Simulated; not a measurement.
**CHSi (doublet): inputs that go wrong at distance C2–H3 = 2.880 Å**

3 inputs are run for CHSi (doublet) as typed; the log has to tell whether the result can be used and what must change.

Computed with an electronic-structure code, Gaussian basis. Level: the settings change from run to run.

19 further runs of the same task are left out: 1 for a mislabelled method, 1 for a known fault of the program, 9 that didn't finish, 8 set aside as unsound or not needed.

**1. The system**

The geometry derives from a PBE0/def2-TZVP stationary point (not a proven minimum). One bond is set to the value named and the two fragments are kept rigid.

3 atoms, charge 0, spin multiplicity 2.

Atoms are counted from 1 here; the program's logs count them from 0.

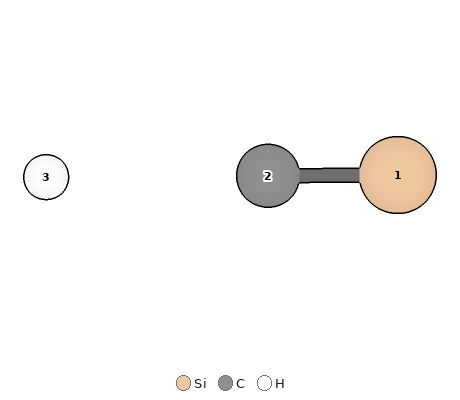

The structure; silicon light orange, carbon grey, hydrogen white; atoms are numbered from 1 in the order of the file.

**2. Try 1**

Contents of in.yaml:

```yaml
crystal:
  periodic: [false, false, false]
  atoms:
    - {symbol: Si, position_ang: [0.000000, 0.000000, -2.081634]}
    - {symbol: C, position_ang: [0.000000, 0.000000, -0.399183]}
    - {symbol: H, position_ang: [0.000000, 0.000000, 2.480817]}
basis:
  gaussian: {orbitals: def2-SVP}
magnetization: {spin_polarized: false, initial_magnetization: 1}
correlation: {method: sc_nevpt2, electrons: all, active_space: {window: {electrons: 1, orbitals: 2}, states: [{multiplicity: 2, weights: [1, 1, 1]}], root: 0}}
accuracy: high
output: {forces: true}
```

On the command line:

```sh
> dft run in.yaml --threads 1 --pin off --events-out ev --progress --plain --max-ram 2393MiB
```

Output:

```text
Functional definition: HF
  name "HF"
  cite "Fock, Z. Phys. 61, 126 (1930) doi:10.1007/BF01340294"
  parent pbe
  exchange = exact_x
  correlation = 0
633 factors; integrals over basis functions are off by at most 3.8e-9 eV
mean field evaluation 1: about -8890.2316 eV, gradient 2.3e1 eV
mean field evaluation 2: about -8890.2675 eV, gradient 2.3e1 eV
mean field evaluation 4: about -8893.6329 eV, gradient 7.7e0 eV
mean field evaluation 8: about -8894.8784 eV, gradient 9.7e-1 eV
mean field evaluation 16: about -8894.9026 eV, gradient 1.6e-5 eV
mean field evaluation 32: about -8894.9026 eV, gradient 2.9e-6 eV
mean field evaluation 64: about -8894.8683 eV, gradient 2.9e-2 eV
mean field evaluation 96: about -8892.2108 eV, gradient 1.8e1 eV
mean field evaluation 128: about -8894.9026 eV, gradient 2.0e-3 eV
mean field evaluation 160: about -8894.8578 eV, gradient 7.4e-1 eV
mean field -8895.64814138 eV, -326.9090395088 hartree, gradient 1.3e-8 eV, S^2 0.750000; 8 other end points of the search recorded, 0 dependent functions left out
reference -8895.64814138 eV, -326.9090395088 hartree; 11, 10 occupied and 26, 27 virtual orbitals, 633 factors
Error: 3 states are sought, and the space of determinants holds 2 states of this symmetry and spin
```

Wall time 0.93 s (1 thread of Arm Neoverse V1, shared host).

Diagnosis: The run stopped with an error. It says: «3 states are sought, and the space of determinants holds 2 states of this symmetry and spin». Cure: ask for fewer states or enlarge the space.

**3. Try 2**

Contents of in.yaml:

```yaml
crystal:
  periodic: [false, false, false]
  atoms:
    - {symbol: Si, position_ang: [0.000000, 0.000000, -2.081634]}
    - {symbol: C, position_ang: [0.000000, 0.000000, -0.399183]}
    - {symbol: H, position_ang: [0.000000, 0.000000, 2.480817]}
basis:
  gaussian: {orbitals: 6-31G, fitting: {mean_field: def2-universal-jkfit}}
magnetization: {spin_polarized: false, initial_magnetization: 1}
correlation: {method: ccsdtqp, electrons: outside_noble_gas}
accuracy: high
```

Same command.

Output:

```text
Error: YAML parse error: error: line 10 column 23: unknown variant `ccsdtqp`, expected one of mp2, rpa, ccsd, ccsd_t, bccd, bccd_t, ccsdt, ccsdt_q, ccsdt_q_b, ccsdtq, fci, sc_nevpt2, fic_nevpt4_sd, fic_mrcisd_q, fic_mrcisd_q_relaxed
  --> <input>:10:23
   |
 8 |   gaussian: {orbitals: 6-31G, fitting: {mean_field: def2-universal-jkfit}}
 9 | magnetization: {spin_polarized: false, initial_magnetization: 1}
10 | correlation: {method: ccsdtqp, electrons: outside_noble_gas}
   |                       ^ unknown variant `ccsdtqp`, expected one of mp2, rpa, ccsd, ccsd_t, bccd, bccd_t, ccsdt, ccsdt_q, ccsdt_q_b, ccsdtq, fci, sc_nevpt2, fic_nevpt4_sd, fic_mrcisd_q, fic_mrcisd_q_relaxed
11 | accuracy: high
   |
```

Wall time 0.03 s (1 thread of Arm Neoverse V1, shared host).

Diagnosis: The run was refused. The method's name isn't one that the program knows. Cure: name one from the list in the message.

(Part 1 of 2 ends here.)
